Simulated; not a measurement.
# BeSe (F-43m): thermal expansion under pressure, part 3 of 3

Wanted: expansion, heat capacity and stiffness of BeSe along isobars.

DFT RPBE, scalar-relativistic, plane waves, PAW.

So far, principal linear expansion coefficients at 298 K (× 1e-6/K): step 8 (the quasi-harmonic study, pressure 5 GPa) 6.10.

The database entry behind the starting cell differs from later determinations by our own check (about 1.3 % short), so it need not match the best structure at ambient conditions.

**11. Phonons on strained cells, pressure 20 GPa**

Thermal expansion follows from how the free energy of the vibrations (and of the electrons in a metal) changes with strain, so the program makes strained cells, their phonons and a fit in one run.

File input.yaml:

```yaml
crystal:
  lattice:
    - [0.0, 2.4480979136, 2.4480979136]
    - [2.4480979136, 0.0, 2.4480979136]
    - [2.4480979136, 2.4480979136, 0.0]
  atoms:
    - { symbol: Be, position: [0.0, 0.0, 0.0] }
    - { symbol: Se, position: [0.25, 0.25, 0.25] }
kpoints:
  mp_grid: { grid: [8, 8, 8] }
hamiltonian:
  xc: rpbe
scf:
  occupations: { method: fixed }
output:
  eigenvalues: true
phonons:
  method: dfpt
  qmesh: [4, 4, 4]
  temperatures: { t_max: 800.0, t_step: 50 }
  thermal_expansion: { pressure: 20.0 }
```

Command:

```sh
> dft run input.yaml --threads 4 --pin off --max-ram 8192MiB --backend cpu --events-out ev --progress --plain --runs-dir out
```

Numbers of over 12 decimals in the logs are rounded to 6 here.

What it wrote:

```text
[...]
Crystal: 2 atoms, lattice volume = 29.344 Å³
Basis set: ecut = 487.2 eV, 725 PW (Γ), exchange–correlation on 50×50×50 points (8 copies of the dense FFT grid, shifted against one another)
Bands: 13, of which v1, the nominal top of the filled ones, is band 9 counted from 1 (8 counted from 0)
Symmetry: 24 space group operations
[...]
k-points: 29 of 512 (time reversal used)
[...]
SCF iter   1: F=—  HF=-5570.036311 eV  |F-HF|=—  |Δ(HF+E_count)|=         —  Δρ=1.98e-3  dr2=9.59e-4  ethr=1.77e-3  ⟨swp⟩=4.8  Hψ=1970  notcnv=0  defer=45
[...]
SCF iter   8: F=-5570.036385 eV  HF=-5570.036385 eV  |F-HF|=1.82e-12  |Δ(HF+E_count)|=  1.82e-12  Δρ=3.52e-8  dr2=4.55e-13  ethr=1.00e-12  ⟨swp⟩=6.0  Hψ=1908  notcnv=0
SCF 1 converged in 8 iterations: F = -5570.036385 eV  dr2 = 4.55e-13
[...]
relax step   1: F+E_penalty+E_count = -5570.03638522 eV  Δ(F+E_penalty+E_count) = +0.000e0 eV  max|allowed force component| = 1.850e-16 eV/Å  Δτ_max = 0.0000 Å  (8 SCF iters, accepted)
SCF converged after 8 iterations
Free energy (F): -5570.036385 eV
[...]
Internal energy: -5570.036385 eV  (E = F + TS)
E sigma→0 (E₀):  -5570.036385 eV
Fermi energy:    9.160348 eV
[...]
--- Stress (GPa, compression-positive) ---
       19.990603      -0.000000      -0.000000
       -0.000000      19.990603       0.000000
       -0.000000       0.000000      19.990603
  P = ⅓ Tr σ = 19.9906 GPa (199.906 kbar)
--- Band table (eV; the first three rows and the last of 29) ---
  k-point 0: bands = [... 5 lower, -5.6811, 9.1603, 9.1603, 9.1603, 14.1660, 14.1660, 14.1660, 14.8266]
  k-point 1: bands = [... 5 lower, -5.4915, 7.6587, 8.8912, 8.8912, 14.2223, 14.5925, 14.5925, 16.3174]
  k-point 2: bands = [... 5 lower, -4.9656, 5.2260, 8.3816, 8.3816, 14.1798, 15.2083, 15.2083, 18.6387]
  k-point 28: bands = [... 5 lower, -3.2573, 4.1021, 4.5264, 5.1172, 15.5179, 16.6053, 16.8840, 18.0394]
── thermal expansion: 3 new cells, 3 in all ──
thermal expansion: relaxation of cell 2
thermal expansion: relaxation of cell 3
── thermal expansion: 2 new cells, 5 in all ──
thermal expansion: relaxation of cell 4
thermal expansion: lower-state search of cell 4
thermal expansion: phonons of cell 4
thermal expansion: relaxation of cell 5
thermal expansion: phonons of cell 5
── thermal expansion: 5 new cells, 10 in all ──
thermal expansion: relaxation of cell 6
thermal expansion: relaxation of cell 7
thermal expansion: relaxation of cell 8
thermal expansion: relaxation of cell 9
thermal expansion: relaxation of cell 10
thermal expansion: phonons of cell 6
thermal expansion: phonons of cell 7
--- Relaxed structure (1 steps of the walk, 1 accepted, 0 SCFs on fresh bases) ---
  F+E_penalty+E_count = -5570.03638522 eV   max|allowed force component| = 1.850e-16 eV/Å
  atoms:
    - { symbol: Be, position: [0.0, 0.0, 0.0] }
    - { symbol: Se, position: [0.250000, 0.250000, 0.250000] }
--- Thermal expansion: 10 cells in 3 rounds, 20 GPa ---
  no lower state was reached at cell 4
  without vibrations: a 3.46206, b 3.46206, c 3.46206 Å, V 29.3418 Å³, B 141.35 GPa
  at 0 K: a 3.46926, b 3.46926, c 3.46926 Å, V 29.5254 Å³, B 139.79 GPa
  zero-point expansion: a +0.208, b +0.208, c +0.208, V +0.626 %
[...]
0.00    3.46926    3.46926    3.46926    29.5254 |    0.00    0.00    0.00    0.00 |    3.30 |     0.000     0.000 |   139.79   139.79
   100.00    3.46928    3.46928    3.46928    29.5258 |    0.32    0.32    0.32    0.95 |    4.90 |    16.622    16.622 |   139.68   139.68
   200.00    3.46960    3.46960    3.46960    29.5342 |    1.66    1.66    1.66    4.99 |    7.01 |    28.120    28.108 |   139.28   139.34
   298.15    3.47040    3.47040    3.47040    29.5545 |    2.93    2.93    2.93    8.79 |       - |    36.163    36.106 |   138.64   138.86
   350.00    3.47097    3.47097    3.47097    29.5691 |    3.40    3.40    3.40   10.20 |    9.53 |    39.027    38.938 |   138.25   138.57
   450.00    3.47227    3.47227    3.47227    29.6023 |    4.02    4.02    4.02   12.07 |   10.64 |    42.723    42.562 |   137.48   138.00
   550.00    3.47374    3.47374    3.47374    29.6399 |    4.41    4.41    4.41   13.24 |   11.47 |    44.955    44.720 |   136.67   137.39
   650.00    3.47532    3.47532    3.47532    29.6804 |    4.67    4.67    4.67   14.02 |   12.11 |    46.387    46.076 |   135.86   136.77
   750.00    3.47698    3.47698    3.47698    29.7229 |    4.86    4.86    4.86   14.58 |   12.61 |    47.359    46.974 |   135.04   136.15
   800.00    3.47783    3.47783    3.47783    29.7448 |    4.93    4.93    4.93   14.80 |   12.83 |    47.734    47.311 |   134.63   135.83
[...]
vibrations' free energy: its fit passes through its cells
  the electrons' free energy at temperature is not in it: every band gap is over 0.83 eV
  free energies summed between the sampled wave vectors
[...]
the FFT grids of the static calculations differ: 25 × 25 × 25, 27 × 27 × 27
  band gaps on the cells' k-points are 2.262 to 2.444 eV
```

Elapsed: 3.7 min, on 4 threads of Intel Xeon Platinum 8488C (Sapphire Rapids), shared host; peak memory 0.93 GiB.

Numbers from this step:

```
volume expansion coefficient at 298 K            : 8.785 1e-6/K
C_P at 298 K                                     : 18.08 J/mol-atom/K
entropy at 298 K                                 : 19.49 J/mol-atom/K
isothermal bulk modulus at 298 K                 : 138.6 GPa
Grüneisen parameter at 298 K                     : 0.6004
volume at 298 K                                  : 14.78 Å³/atom
principal linear expansion coefficients at 298 K : 2.928, 2.928, 2.928 1e-6/K
```

Strained cells of the study; zero-point energy where phonons were solved; the pressures are stresses at a fixed cutoff and can carry an offset from the finite basis. Expansion cells, by row:

| cell | \|a\| (Å) | \|b\| (Å) | \|c\| (Å) | V (Å³/atom) | E - E_lowest (meV/atom) | pressure, compression positive (GPa) | gap (eV) | zero-point energy (meV/atom) |
| --- | --- | --- | --- | --- | --- | --- | --- | --- |
| 1 | 3.462 | 3.462 | 3.462 | 14.67 | 52.24 | 19.98 | 2.353 | - |
| 2 | 3.49 | 3.49 | 3.49 | 15.03 | 11.61 | 16.74 | 2.423 | - |
| 3 | 3.435 | 3.435 | 3.435 | 14.33 | 99.21 | 23.5 | 2.281 | - |
| 4 | 3.462 | 3.462 | 3.462 | 14.67 | 52.11 | 19.98 | 2.353 | 72.9 |
| 5 | 3.48 | 3.48 | 3.48 | 14.89 | 25.96 | 17.91 | 2.397 | 71.7 |
| 6 | 3.47 | 3.47 | 3.47 | 14.78 | 39.6 | 19 | 2.374 | 72.34 |
| 7 | 3.486 | 3.486 | 3.486 | 14.98 | 16.19 | 17.12 | 2.414 | 71.22 |
| 8 | 3.428 | 3.428 | 3.428 | 14.24 | 111.9 | 24.42 | 2.262 | - |
| 9 | 3.445 | 3.445 | 3.445 | 14.46 | 80.74 | 22.14 | 2.308 | - |
| 10 | 3.499 | 3.499 | 3.499 | 15.14 | 0 | 15.76 | 2.444 | - |

Quasi-harmonic; a, b, c are the run's own cell vectors. Expansion, by row:

| T (K) | a (Å) | b (Å) | c (Å) | alpha (deg) | beta (deg) | gamma (deg) | cell volume (Å³/cell) | alpha_a (1e-6/K) | alpha_b (1e-6/K) | alpha_c (1e-6/K) | alpha_V (1e-6/K) | C_P (J/mol-atom/K) | C_V (J/mol-atom/K) | S (J/mol-atom/K) | B_T (GPa) | B_S (GPa) | Grueneisen | extrapolation | fit error (1e-6/K) |
| --- | --- | --- | --- | --- | --- | --- | --- | --- | --- | --- | --- | --- | --- | --- | --- | --- | --- | --- | --- |
| 0 | 3.469 | 3.469 | 3.469 | 60 | 60 | 60 | 29.53 | 0 | 0 | 0 | 0 | 0 | 0 | 0 | 139.8 | 139.8 | - | 0 | 0 |
| 50 | 3.469 | 3.469 | 3.469 | 60 | 60 | 60 | 29.53 | -0.04 | -0.04 | -0.04 | -0.11 | 3.477 | 3.477 | 1.383 | 139.8 | 139.8 | -0.04 | 0 | 0 |
| 100 | 3.469 | 3.469 | 3.469 | 60 | 60 | 60 | 29.53 | 0.32 | 0.32 | 0.32 | 0.95 | 8.311 | 8.311 | 5.452 | 139.7 | 139.7 | 0.142 | 0 | 0 |
| 150 | 3.469 | 3.469 | 3.469 | 60 | 60 | 60 | 29.53 | 0.92 | 0.92 | 0.92 | 2.75 | 11.37 | 11.37 | 9.42 | 139.5 | 139.5 | 0.3 | 0 | 0 |
| 200 | 3.47 | 3.47 | 3.47 | 60 | 60 | 60 | 29.53 | 1.66 | 1.66 | 1.66 | 4.99 | 14.06 | 14.05 | 13.07 | 139.3 | 139.3 | 0.44 | 0 | 0 |
| 250 | 3.47 | 3.47 | 3.47 | 60 | 60 | 60 | 29.54 | 2.37 | 2.37 | 2.37 | 7.11 | 16.34 | 16.33 | 16.46 | 139 | 139.1 | 0.538 | 0 | 0.01 |
| 298.1 | 3.47 | 3.47 | 3.47 | 60 | 60 | 60 | 29.55 | 2.93 | 2.93 | 2.93 | 8.79 | 18.08 | 18.05 | 19.49 | 138.6 | 138.9 | 0.6 | 0 | 0.01 |
| 300 | 3.47 | 3.47 | 3.47 | 60 | 60 | 60 | 29.55 | 2.95 | 2.95 | 2.95 | 8.84 | 18.14 | 18.11 | 19.6 | 138.6 | 138.8 | 0.602 | 0 | 0.01 |
| 350 | 3.471 | 3.471 | 3.471 | 60 | 60 | 60 | 29.57 | 3.4 | 3.4 | 3.4 | 10.2 | 19.51 | 19.47 | 22.51 | 138.2 | 138.6 | 0.645 | 0 | 0.01 |
| 400 | 3.472 | 3.472 | 3.472 | 60 | 60 | 60 | 29.59 | 3.75 | 3.75 | 3.75 | 11.25 | 20.56 | 20.5 | 25.18 | 137.9 | 138.3 | 0.674 | 0 | 0.01 |
| 450 | 3.472 | 3.472 | 3.472 | 60 | 60 | 60 | 29.6 | 4.02 | 4.02 | 4.02 | 12.07 | 21.36 | 21.28 | 27.66 | 137.5 | 138 | 0.695 | 0 | 0.01 |
| 500 | 3.473 | 3.473 | 3.473 | 60 | 60 | 60 | 29.62 | 4.24 | 4.24 | 4.24 | 12.72 | 21.98 | 21.89 | 29.94 | 137.1 | 137.7 | 0.711 | 0 | 0.01 |
| 550 | 3.474 | 3.474 | 3.474 | 60 | 60 | 60 | 29.64 | 4.41 | 4.41 | 4.41 | 13.24 | 22.48 | 22.36 | 32.06 | 136.7 | 137.4 | 0.722 | 0 | 0.01 |
| 600 | 3.475 | 3.475 | 3.475 | 60 | 60 | 60 | 29.66 | 4.56 | 4.56 | 4.56 | 13.67 | 22.87 | 22.74 | 34.03 | 136.3 | 137.1 | 0.732 | 0 | 0.01 |
| 650 | 3.475 | 3.475 | 3.475 | 60 | 60 | 60 | 29.68 | 4.67 | 4.67 | 4.67 | 14.02 | 23.19 | 23.04 | 35.88 | 135.9 | 136.8 | 0.739 | 0 | 0.01 |
| 700 | 3.476 | 3.476 | 3.476 | 60 | 60 | 60 | 29.7 | 4.77 | 4.77 | 4.77 | 14.32 | 23.46 | 23.28 | 37.6 | 135.4 | 136.5 | 0.745 | 0 | 0.01 |
| 750 | 3.477 | 3.477 | 3.477 | 60 | 60 | 60 | 29.72 | 4.86 | 4.86 | 4.86 | 14.58 | 23.68 | 23.49 | 39.23 | 135 | 136.2 | 0.75 | 0 | 0.01 |
| 800 | 3.478 | 3.478 | 3.478 | 60 | 60 | 60 | 29.74 | 4.93 | 4.93 | 4.93 | 14.8 | 23.87 | 23.66 | 40.77 | 134.6 | 135.8 | 0.755 | 0 | 0.01 |

Expansion coefficient against temperature; values in 1e-6/K:

| temperature (K) | volume | principal 1 |
| --- | --- | --- |
| 0 | 0 | 0 |
| 50 | -0.11 | -0.04 |
| 100 | 0.95 | 0.32 |
| 150 | 2.75 | 0.92 |
| 200 | 4.99 | 1.66 |
| 250 | 7.11 | 2.37 |
| 298 | 8.79 | 2.93 |
| 300 | 8.84 | 2.95 |
| 350 | 10.2 | 3.4 |
| 400 | 11.2 | 3.75 |
| 450 | 12.1 | 4.02 |
| 500 | 12.7 | 4.24 |
| 550 | 13.2 | 4.41 |
| 600 | 13.7 | 4.56 |
| 650 | 14.0 | 4.67 |
| 700 | 14.3 | 4.77 |
| 750 | 14.6 | 4.86 |
| 800 | 14.8 | 4.93 |

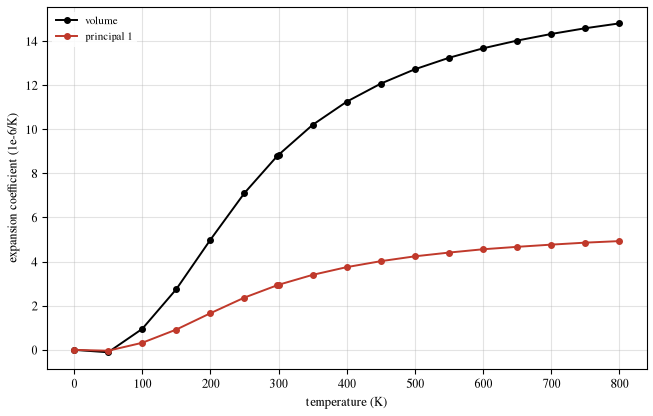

Expansion coefficient, plotted against temperature.

Changing the pressure (5 → 20 GPa) takes the volume expansion at 298 K from 18.3 to 8.79 × 10⁻⁶/K and B_T from 86.5 to 139 GPa.

**12. What came out**

```json
{
 "settings of these figures": "RPBE, 487.2 eV, k 8×8×8, q 4×4×4, 5 GPa",
 "volume expansion coefficient at 298 K": "18.29 1e-6/K",
 "C_P at 298 K": "19.63 J/mol-atom/K",
 "entropy at 298 K": "21.31 J/mol-atom/K",
 "isothermal bulk modulus at 298 K": "86.51 GPa",
 "Grüneisen parameter at 298 K": "0.8250",
 "volume at 298 K": "16.91 Å³/atom",
 "principal linear expansion coefficients at 298 K": "6.098, 6.098, 6.098 1e-6/K"
}
```

In words: Near room temperature and at 5 GPa BeSe expands by 18.3 × 10⁻⁶/K in volume by RPBE, with C_P = 19.6 J/(mol K) per mole of atoms and B_T = 86.5 GPa. C_P at room temperature is 79 % of the classical 3R an atom, so the stiffest modes are still partly frozen out. Going from 5 to 20 GPa changes the volume expansion at 298 K from 18.3 to 8.79 × 10⁻⁶/K; since α = γC_V/(B V), it follows the bulk modulus (86.5 → 139 GPa) and the Grüneisen parameter (0.83 → 0.60). The interpolation has no quadrupole term, so branches near the zone centre are less sure, since this crystal has sites that are not centres of inversion. The PAW files were made for PBE and are used here under another functional, for which the program regenerates the frozen cores.

[Logs are printed without paths, hosts, clocks, repeated set-up lines and the standing remarks that a program may print on its own settings, such as how far it seeks lower states.]

[Hosts, paths, dates, database ids (printed as entryN), source tags and the programs' standing remarks are cut or masked in the printed files.]

[A step with changed settings may run another functional than the one named; its input shows which.]
